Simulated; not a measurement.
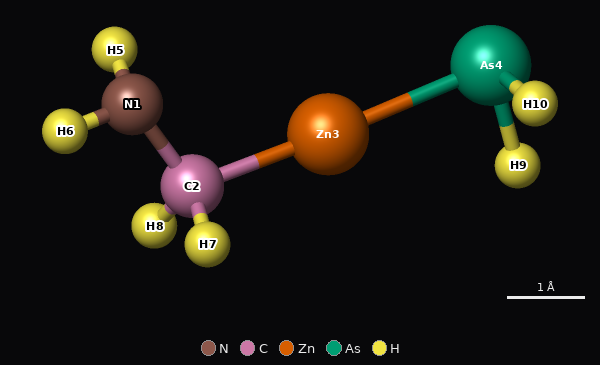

Figure 1. The starting structure (ball-and-stick view, seen at a tilt; atoms are numbered from 1 in the order of the input). Sticks mark near contacts. Bond lengths as drawn: As–H 1.53 Å, As–Zn 2.39 Å, C–H 1.10 Å, C–N 1.46 Å, C–Zn 1.97 Å and H–N 1.01 Å.

# CH6AsNZn: molecular dynamics

System: CH6AsNZn, SMILES N[CH2][Zn][AsH2].
Method: RKS BLYP-d3bjatm/def2-SVP.

The geometry comes from this level: PBE0-D4/def2-TZVP. Figures and captions count atoms from 1; the log counts them from 0 in places.

### The input
```yaml
crystal:
  periodic: [false, false, false]
  atoms:
    - {symbol: N, position_ang: [-1.843018, -0.944468, -0.056516]}
    - {symbol: C, position_ang: [-0.396889, -1.165722, -0.004356]}
    - {symbol: Zn, position_ang: [0.554919, 0.559272, -0.093969]}
    - {symbol: As, position_ang: [1.631000, 2.688620, -0.213141]}
    - {symbol: H, position_ang: [-2.125901, -0.589954, -0.960293]}
    - {symbol: H, position_ang: [-2.351506, -1.810631, 0.083559]}
    - {symbol: H, position_ang: [-0.146447, -1.576402, 0.980327]}
    - {symbol: H, position_ang: [-0.012495, -1.884568, -0.743112]}
    - {symbol: H, position_ang: [2.986518, 1.991984, -0.303201]}
    - {symbol: H, position_ang: [1.703818, 2.731870, 1.310703]}
basis:
  gaussian: {orbitals: def2-SVP}
hamiltonian: {xc: {name: BLYP}, dispersion: d3bjatm}
md: {timestep: 2 fs, n_steps: 30, ensemble: nvt_nose_hoover, temperature: 300, initial_velocities: maxwell_boltzmann, seed: 673}
```

Launch command:
```bash
dft run in.yaml --threads 4 --pin off --events-out ev --progress --plain --max-ram 10444MiB
```

### Output
```
Functional definition: BLYP
  name "BLYP"
  cite "Becke, Phys. Rev. A 38, 3098 (1988) doi:10.1103/PhysRevA.38.3098"
  cite "Lee, Yang & Parr, Phys. Rev. B 37, 785 (1988) doi:10.1103/PhysRevB.37.785"
  parameter beta = 0.0042
  parameter a = 0.04918
  parameter b = 0.132
  parameter c = 0.2533
  parameter d = 0.349
  exchange = b88_x(beta = beta)
  correlation = lyp_c(a = a, b = b, c = c, d = d)
1399 factors; their error is unknown
mean field evaluation 1: about -111856.7854 eV, gradient 8.5e1 eV
mean field evaluation 2: about -111748.2306 eV, gradient 1.9e2 eV
mean field evaluation 4: about -111870.5338 eV, gradient 2.1e1 eV
mean field evaluation 8: about -111871.2348 eV, gradient 3.1e-1 eV
mean field evaluation 16: about -111871.1471 eV, gradient 2.7e-3 eV
mean field -111871.14709743 eV, -4111.1888268434 hartree, gradient 6.5e-5 eV, S^2 0.000000; 0 other end points of the search recorded, 0 dependent functions left out
the calculation of the forces begins
reference -111871.14746088 eV, -4111.1888401999 hartree; 41, 41 occupied and 80, 80 virtual orbitals, 1399 factors
md step     0: t =     0.00 fs  T =   300.0 K  F+E_penalty+E_count = -111871.57592140 eV  E_kin = 0.310224 eV  conserved = -111871.26569740 eV  (30 SCF iters)
these checks for a lower state are left out or cut short: starts, cluster_reference, orbital_swaps, neighbouring_geometries, increment
1399 factors; their error is unknown
mean field -111871.02862083 eV, -4111.1844729089 hartree, gradient 2.1e-5 eV, S^2 0.000000; 0 other end points of the search recorded, 0 dependent functions left out
the calculation of the forces begins
reference -111871.02898164 eV, -4111.1844861683 hartree; 41, 41 occupied and 80, 80 virtual orbitals, 1399 factors
md step     1: t =     2.00 fs  T =   208.7 K  F+E_penalty+E_count = -111871.45669395 eV  E_kin = 0.215774 eV  conserved = -111871.24092616 eV  (30 SCF iters, 3 dispersion substeps)
[... from here on the SCF iterations and repeated set-up lines of each step are left out, up to the last step ...]
md step     2: t =     4.00 fs  T =   155.9 K  F+E_penalty+E_count = -111871.41700083 eV  E_kin = 0.161182 eV  conserved = -111871.25587261 eV  (31 SCF iters, 3 dispersion substeps)
md step     3: t =     6.00 fs  T =    95.7 K  F+E_penalty+E_count = -111871.33749168 eV  E_kin = 0.098981 eV  conserved = -111871.23864492 eV  (31 SCF iters, 3 dispersion substeps)
md step     4: t =     8.00 fs  T =   142.6 K  F+E_penalty+E_count = -111871.39811307 eV  E_kin = 0.147500 eV  conserved = -111871.25089272 eV  (31 SCF iters, 3 dispersion substeps)
md step     5: t =    10.00 fs  T =   206.7 K  F+E_penalty+E_count = -111871.46569945 eV  E_kin = 0.213768 eV  conserved = -111871.25249881 eV  (31 SCF iters, 3 dispersion substeps)
md step     6: t =    12.00 fs  T =   199.7 K  F+E_penalty+E_count = -111871.46343623 eV  E_kin = 0.206461 eV  conserved = -111871.25793152 eV  (30 SCF iters, 3 dispersion substeps)
md step     7: t =    14.00 fs  T =   134.2 K  F+E_penalty+E_count = -111871.38285029 eV  E_kin = 0.138815 eV  conserved = -111871.24535837 eV  (31 SCF iters, 3 dispersion substeps)
md step     8: t =    16.00 fs  T =   114.0 K  F+E_penalty+E_count = -111871.36458768 eV  E_kin = 0.117867 eV  conserved = -111871.24837323 eV  (31 SCF iters, 3 dispersion substeps)
md step     9: t =    18.00 fs  T =   116.3 K  F+E_penalty+E_count = -111871.36679648 eV  E_kin = 0.120251 eV  conserved = -111871.24856368 eV  (31 SCF iters, 3 dispersion substeps)
md step    10: t =    20.00 fs  T =   159.2 K  F+E_penalty+E_count = -111871.40891814 eV  E_kin = 0.164656 eV  conserved = -111871.24679016 eV  (31 SCF iters, 3 dispersion substeps)
md step    11: t =    22.00 fs  T =   185.2 K  F+E_penalty+E_count = -111871.45324103 eV  E_kin = 0.191467 eV  conserved = -111871.26500743 eV  (30 SCF iters, 3 dispersion substeps)
md step    12: t =    24.00 fs  T =   102.3 K  F+E_penalty+E_count = -111871.33369163 eV  E_kin = 0.105837 eV  conserved = -111871.23172546 eV  (31 SCF iters, 3 dispersion substeps)
md step    13: t =    26.00 fs  T =   155.0 K  F+E_penalty+E_count = -111871.41060575 eV  E_kin = 0.160316 eV  conserved = -111871.25480494 eV  (31 SCF iters, 3 dispersion substeps)
md step    14: t =    28.00 fs  T =   206.6 K  F+E_penalty+E_count = -111871.45793050 eV  E_kin = 0.213620 eV  conserved = -111871.24980466 eV  (30 SCF iters, 3 dispersion substeps)
md step    15: t =    30.00 fs  T =   243.5 K  F+E_penalty+E_count = -111871.49657784 eV  E_kin = 0.251793 eV  conserved = -111871.25156204 eV  (30 SCF iters, 3 dispersion substeps)
md step    16: t =    32.00 fs  T =   250.0 K  F+E_penalty+E_count = -111871.50822638 eV  E_kin = 0.258550 eV  conserved = -111871.25790829 eV  (29 SCF iters, 3 dispersion substeps)
md step    17: t =    34.00 fs  T =   162.3 K  F+E_penalty+E_count = -111871.40180689 eV  E_kin = 0.167848 eV  conserved = -111871.24344518 eV  (31 SCF iters, 3 dispersion substeps)
md step    18: t =    36.00 fs  T =   144.6 K  F+E_penalty+E_count = -111871.38769359 eV  E_kin = 0.149566 eV  conserved = -111871.24860921 eV  (31 SCF iters, 3 dispersion substeps)
md step    19: t =    38.00 fs  T =   176.4 K  F+E_penalty+E_count = -111871.41670121 eV  E_kin = 0.182406 eV  conserved = -111871.24589185 eV  (31 SCF iters, 3 dispersion substeps)
md step    20: t =    40.00 fs  T =   201.1 K  F+E_penalty+E_count = -111871.45185692 eV  E_kin = 0.207914 eV  conserved = -111871.25692298 eV  (31 SCF iters, 3 dispersion substeps)
md step    21: t =    42.00 fs  T =   184.3 K  F+E_penalty+E_count = -111871.41898156 eV  E_kin = 0.190548 eV  conserved = -111871.24288813 eV  (30 SCF iters, 3 dispersion substeps)
md step    22: t =    44.00 fs  T =   197.7 K  F+E_penalty+E_count = -111871.44733132 eV  E_kin = 0.204453 eV  conserved = -111871.25886471 eV  (31 SCF iters, 3 dispersion substeps)
md step    23: t =    46.00 fs  T =   124.7 K  F+E_penalty+E_count = -111871.35685262 eV  E_kin = 0.128902 eV  conserved = -111871.24528510 eV  (31 SCF iters, 3 dispersion substeps)
md step    24: t =    48.00 fs  T =   127.4 K  F+E_penalty+E_count = -111871.35479144 eV  E_kin = 0.131761 eV  conserved = -111871.24148651 eV  (31 SCF iters, 3 dispersion substeps)
md step    25: t =    50.00 fs  T =   214.0 K  F+E_penalty+E_count = -111871.46564932 eV  E_kin = 0.221249 eV  conserved = -111871.26446489 eV  (31 SCF iters, 3 dispersion substeps)
md step    26: t =    52.00 fs  T =   170.1 K  F+E_penalty+E_count = -111871.39303694 eV  E_kin = 0.175866 eV  conserved = -111871.23910479 eV  (31 SCF iters, 3 dispersion substeps)
md step    27: t =    54.00 fs  T =   192.4 K  F+E_penalty+E_count = -111871.43025807 eV  E_kin = 0.198995 eV  conserved = -111871.25503703 eV  (31 SCF iters, 3 dispersion substeps)
md step    28: t =    56.00 fs  T =   150.8 K  F+E_penalty+E_count = -111871.38363661 eV  E_kin = 0.155897 eV  conserved = -111871.25331830 eV  (31 SCF iters, 3 dispersion substeps)
md step    29: t =    58.00 fs  T =   118.9 K  F+E_penalty+E_count = -111871.32723365 eV  E_kin = 0.122946 eV  conserved = -111871.23134800 eV  (31 SCF iters, 3 dispersion substeps)
these checks for a lower state are left out or cut short: starts, cluster_reference, orbital_swaps, neighbouring_geometries, increment
1399 factors; their error is unknown
mean field -111871.03107698 eV, -4111.1845631705 hartree, gradient 2.3e-5 eV, S^2 0.000000; 0 other end points of the search recorded, 0 dependent functions left out
the calculation of the forces begins
reference -111871.03144263 eV, -4111.1845766079 hartree; 41, 41 occupied and 80, 80 virtual orbitals, 1399 factors
1399 factors; their error is unknown
mean field evaluation 256: about -111867.2553 eV, gradient 3.7e1 eV
mean field -111871.03107698 eV, -4111.1845631705 hartree, gradient 3.2e-5 eV, S^2 0.000000; 1 other end points of the search recorded, 0 dependent functions left out
the calculation of the forces begins
reference -111871.03144263 eV, -4111.1845766079 hartree; 41, 41 occupied and 80, 80 virtual orbitals, 1399 factors
md step    30: t =    60.00 fs  T =   216.8 K  F+E_penalty+E_count = -111871.45692861 eV  E_kin = 0.224220 eV  conserved = -111871.26170658 eV  (32 SCF iters, 3 dispersion substeps)
```

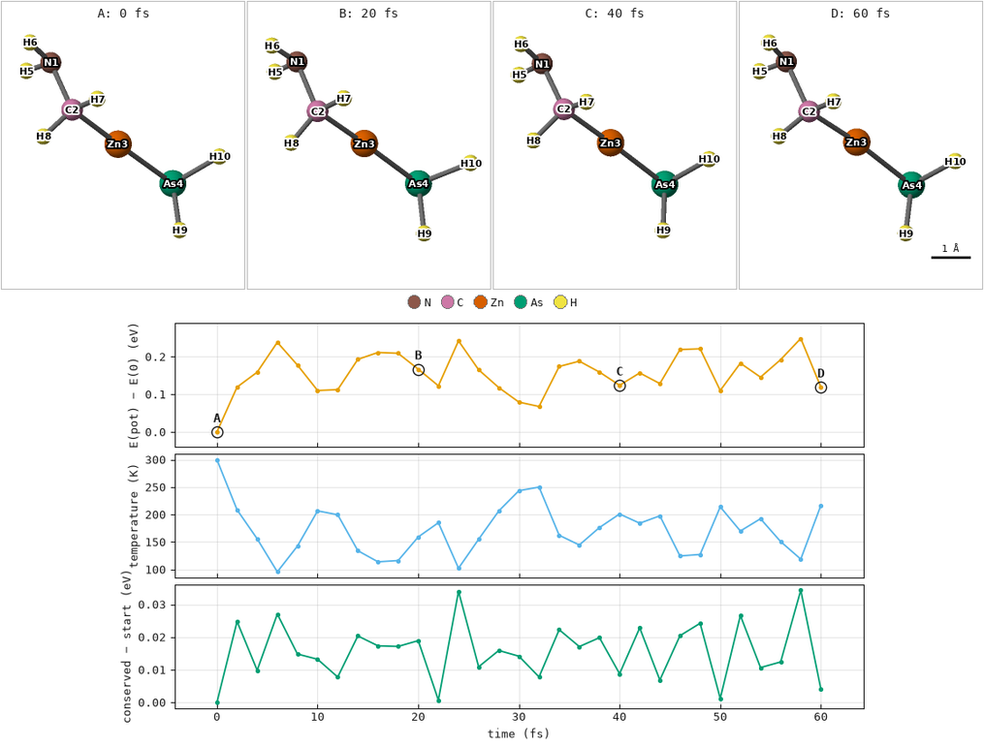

Figure 2. Frames of the molecular dynamics (ball-and-stick, seen at a tilt) above the curves, on which the letters mark them. The trajectory kept here has 31 frames over 60 fs. The temperature starts at 300 K, ranges from 96 to 300 K and averages 180 K over the second half. The potential energy ends 0.119 eV above its first value. The conserved quantity stays within 0.034 eV. After an unweighted best fit of the last frame on the first, the root-mean-square displacement is 0.11 Å.

```
Total energy: -111871.45729426 eV, -4111.2002263667 hartree
Atom 0 at    -1.880392    -1.000529    -0.093099 Å, force     1.062554    -0.194093     0.184545 eV/Å
Atom 1 at    -0.357663    -1.204279    -0.049800 Å, force    -1.286053    -0.090846     0.107571 eV/Å
Atom 2 at     0.519762     0.558979    -0.056415 Å, force     0.154616     0.199091    -0.389410 eV/Å
Atom 3 at     1.660344     2.716093    -0.226473 Å, force    -0.042507    -0.397200     0.215653 eV/Å
Atom 4 at    -2.163802    -0.686979    -1.055385 Å, force     0.117217    -0.722612     0.773386 eV/Å
Atom 5 at    -2.289876    -1.931249     0.153093 Å, force    -0.185767     0.684404    -0.626220 eV/Å
Atom 6 at    -0.083717    -1.668524     0.922757 Å, force    -0.208237     0.140257     0.202207 eV/Å
Atom 7 at    -0.022059    -1.970686    -0.774929 Å, force     0.350223     0.078520    -0.442734 eV/Å
Atom 8 at     2.918842     1.849723    -0.584552 Å, force    -0.142260     0.181007     0.179429 eV/Å
Atom 9 at     1.845765     2.485459     1.311924 Å, force     0.180214     0.121471    -0.204428 eV/Å
Dipole moment:    -0.074007    -0.372946    -0.108214 e Å
```

### Trajectory as extended XYZ (Å, eV, eV/Å), 10 of the 31 frames kept, from step=0 to step=30
```
10
Properties=species:S:1:pos:R:3:forces:R:3 step=0 time_fs=0.0 energy=-111871.57592 temperature=300.0
N    -1.8430   -0.9445   -0.0565    0.0890   0.5164   0.5908
C    -0.3969   -1.1657   -0.0044   -0.1935   0.2671  -0.0758
Zn    0.5549    0.5593   -0.0940    0.0368  -0.0646   0.0224
As    1.6310    2.6886   -0.2131   -0.2225   0.4843  -0.3905
H    -2.1259   -0.5900   -0.9603   -0.2118   0.1807  -0.6454
H    -2.3515   -1.8106    0.0836   -0.3677  -0.5827   0.0645
H    -0.1464   -1.5764    0.9803    0.1898  -0.2088   0.4790
H    -0.0125   -1.8846   -0.7431    0.3266  -0.4041  -0.4137
H     2.9865    1.9920   -0.3032    0.3228  -0.1799  -0.0014
H     1.7038    2.7319    1.3107    0.0306  -0.0085   0.3699
10
Properties=species:S:1:pos:R:3:forces:R:3 step=3 time_fs=6.0 energy=-111871.33749 temperature=95.7
N    -1.8134   -0.9488   -0.0551   -3.2329   0.0577  -0.6977
C    -0.4009   -1.1636   -0.0010    0.9308  -1.6308  -1.1235
Zn    0.5505    0.5676   -0.0925    0.0810  -0.2857  -0.0242
As    1.6296    2.6806   -0.2129    0.3128   0.5866   0.0514
H    -2.1698   -0.5920   -0.9882    0.9437   0.0905   0.8624
H    -2.4259   -1.8207   -0.0409    1.0475   0.5009   0.5595
H    -0.0526   -1.5439    1.0027   -0.4169  -0.0111  -0.3290
H    -0.1178   -1.9842   -0.7823    0.5582   0.8901   0.8597
H     3.0430    2.0478   -0.3302   -0.1249  -0.0604  -0.0051
H     1.7997    2.8442    1.3267   -0.0995  -0.1378  -0.1534
10
Properties=species:S:1:pos:R:3:forces:R:3 step=7 time_fs=14.0 energy=-111871.38285 temperature=134.2
N    -1.8462   -0.9423   -0.0532    0.6296  -0.4051  -0.4600
C    -0.3799   -1.1971   -0.0248   -0.0106   1.2269   1.8263
Zn    0.5452    0.5760   -0.0904    0.0596  -0.6052   0.1694
As    1.6302    2.6744   -0.2124    0.1967   0.8281  -0.3318
H    -1.9993   -0.4600   -0.9738   -0.6515  -0.9606   0.6351
H    -2.3086   -1.8871    0.0160   -0.1292   1.0083  -0.5893
H    -0.0780   -1.5451    1.0090   -0.2142   0.0819  -0.3603
H     0.0514   -1.9307   -0.6866    0.2452  -0.8411  -1.0449
H     3.0470    2.0861   -0.3680   -0.0054  -0.1722  -0.0404
H     1.8709    2.9159    1.2845   -0.1202  -0.1610   0.1958
10
Properties=species:S:1:pos:R:3:forces:R:3 step=10 time_fs=20.0 energy=-111871.40892 temperature=159.2
N    -1.8548   -0.9396   -0.0515    1.7406   0.0465   0.1954
C    -0.3560   -1.2056   -0.0204   -0.1680   0.3109  -0.5238
Zn    0.5417    0.5788   -0.0880    0.0239  -0.5870   0.2582
As    1.6321    2.6740   -0.2133   -0.0441   0.8793  -0.3944
H    -2.0797   -0.5297   -0.9454   -0.2963   0.3960  -0.8364
H    -2.3333   -1.8253   -0.0630   -0.6275  -0.9884   0.1073
H    -0.1524   -1.5694    0.9911    0.3225  -0.2898   0.4481
H     0.1808   -1.9443   -0.7482   -1.0795   0.6269   0.5389
H     3.0206    2.0603   -0.4079    0.1845  -0.2140  -0.0046
H     1.8745    2.9005    1.2839   -0.0561  -0.1806   0.2113
10
Properties=species:S:1:pos:R:3:forces:R:3 step=13 time_fs=26.0 energy=-111871.41061 temperature=155.0
N    -1.8384   -0.9454   -0.0588   -0.8723  -0.6800  -0.8158
C    -0.3419   -1.1993   -0.0108   -1.3344   0.3120   0.5960
Zn    0.5382    0.5785   -0.0842    0.0397  -0.4309   0.2421
As    1.6341    2.6775   -0.2157    0.5984   0.4973   0.1233
H    -2.1949   -0.5831   -0.9754    0.9368   0.4051   0.2909
H    -2.4173   -1.8298   -0.1160    0.8645   0.1805   0.7056
H    -0.1517   -1.6448    1.0099    0.1230   0.1905  -0.5770
H     0.0607   -1.8836   -0.7726    0.1478  -0.4077  -0.3006
H     3.0314    1.9737   -0.4449   -0.4501   0.1543   0.1674
H     1.8571    2.8225    1.3379   -0.0534  -0.2211  -0.4319
10
Properties=species:S:1:pos:R:3:forces:R:3 step=17 time_fs=34.0 energy=-111871.40181 temperature=162.3
N    -1.8257   -0.9653   -0.0820   -0.3912  -0.0800   0.4278
C    -0.3742   -1.1839   -0.0024   -0.1593   0.2660   0.4398
Zn    0.5339    0.5747   -0.0774    0.0496  -0.2408   0.0697
As    1.6396    2.6861   -0.2193   -0.3411   0.5046  -0.3011
H    -2.0292   -0.4848   -0.9953   -0.3510  -1.0711   0.7620
H    -2.3026   -1.8994    0.0718    0.0397   1.2154  -0.8110
H    -0.0758   -1.7191    0.9323   -0.2235   0.2813   0.0675
H    -0.0603   -1.8509   -0.7916    0.8708  -0.6781  -0.9593
H     2.9179    1.8884   -0.4309    0.4429  -0.2122  -0.0700
H     1.8194    2.6194    1.2957    0.0631   0.0149   0.3746
10
Properties=species:S:1:pos:R:3:forces:R:3 step=20 time_fs=40.0 energy=-111871.45186 temperature=201.1
N    -1.8136   -0.9738   -0.0779   -0.6832   0.6025   0.1147
C    -0.4016   -1.1791   -0.0071    1.8818  -0.9333  -1.4363
Zn    0.5310    0.5703   -0.0717   -0.0144  -0.0530  -0.0348
As    1.6430    2.6949   -0.2230    0.5605  -0.3809   0.5565
H    -2.0272   -0.5867   -1.0061   -0.4086  -0.2032   0.0909
H    -2.3145   -1.8528    0.0449   -0.4206  -0.3210  -0.1802
H    -0.0778   -1.7018    0.9079   -0.1313  -0.0368   0.3759
H     0.0440   -1.8577   -0.8743   -0.4138   0.7442   0.9892
H     2.9267    1.7849   -0.4299   -0.3228   0.3541  -0.0233
H     1.8080    2.4668    1.3408   -0.0478   0.2273  -0.4525
10
Properties=species:S:1:pos:R:3:forces:R:3 step=23 time_fs=46.0 energy=-111871.35685 temperature=124.7
N    -1.8226   -0.9752   -0.0699   -1.1162  -0.1340  -0.2579
C    -0.3846   -1.1926   -0.0342   -0.1300   0.7334   2.0215
Zn    0.5279    0.5656   -0.0660   -0.0899   0.2036  -0.1090
As    1.6485    2.7024   -0.2247   -0.0415  -0.1773   0.0468
H    -2.1404   -0.7321   -1.0029    0.2598   0.9765  -0.8114
H    -2.3967   -1.8297   -0.0364    0.3389  -0.7018   0.8281
H    -0.1317   -1.6632    0.9589    0.0478   0.1478  -0.4806
H     0.0925   -1.7560   -0.7995    0.4902  -1.3284  -1.3538
H     2.8666    1.7742   -0.4429    0.1952   0.0532  -0.1472
H     1.7864    2.3848    1.2797    0.0456   0.2271   0.2634
10
Properties=species:S:1:pos:R:3:forces:R:3 step=27 time_fs=54.0 energy=-111871.43026 temperature=192.4
N    -1.8746   -0.9849   -0.0849    1.2888  -0.9425   0.3998
C    -0.3538   -1.2010   -0.0427   -0.7392  -0.2937  -0.6422
Zn    0.5232    0.5608   -0.0596    0.0503   0.2934  -0.3000
As    1.6554    2.7113   -0.2264    0.0410  -0.4877   0.3504
H    -2.1285   -0.6590   -1.0311   -0.2285  -0.4737   0.1259
H    -2.3028   -1.9284    0.1304    0.0380   1.0216  -0.6730
H    -0.1368   -1.6373    0.9512    0.1604  -0.1853  -0.0040
H     0.1145   -1.8968   -0.8552   -0.6680   0.6102   0.8884
H     2.8866    1.7875   -0.5301   -0.0883   0.2218   0.0786
H     1.7878    2.3932    1.3094    0.1454   0.2359  -0.2239
10
Properties=species:S:1:pos:R:3:forces:R:3 step=30 time_fs=60.0 energy=-111871.45693 temperature=216.8
N    -1.8804   -1.0005   -0.0931    1.0626  -0.1941   0.1845
C    -0.3577   -1.2043   -0.0498   -1.2861  -0.0908   0.1076
Zn    0.5198    0.5590   -0.0564    0.1546   0.1991  -0.3894
As    1.6603    2.7161   -0.2265   -0.0425  -0.3972   0.2157
H    -2.1638   -0.6870   -1.0554    0.1172  -0.7226   0.7734
H    -2.2899   -1.9312    0.1531   -0.1858   0.6844  -0.6262
H    -0.0837   -1.6685    0.9228   -0.2082   0.1403   0.2022
H    -0.0221   -1.9707   -0.7749    0.3502   0.0785  -0.4427
H     2.9188    1.8497   -0.5846   -0.1423   0.1810   0.1794
H     1.8458    2.4855    1.3119    0.1802   0.1215  -0.2044
```

### Key numbers

```csv
quantity,value
outcome,finished
mean temperature over the second half,180 K
trajectory,"30 steps, 60 fs"
ensemble,nvt_nose_hoover
temperature in the input,300 K
time step,2 fs
potential energy (last step),−111871.4573 eV
mean-field energy (last step),−111871.0314 eV
dispersion energy (last step),−0.4259 eV
SCF solution under orbital rotations (last step),stable
largest force (length of the vector) (last step),1.294 eV/Å
dipole moment (last step),1.90 D
hardware,"4 threads of Arm Neoverse V1, 23 GiB of memory available, shared host"
wall time,44 s (CPU time 2.8 min)
peak memory,0.47 GiB
```

### Notes

So short a trajectory is not equilibrated. The temperature stays far from the 300 K of the thermostat over the second half: the run isn't equilibrated.
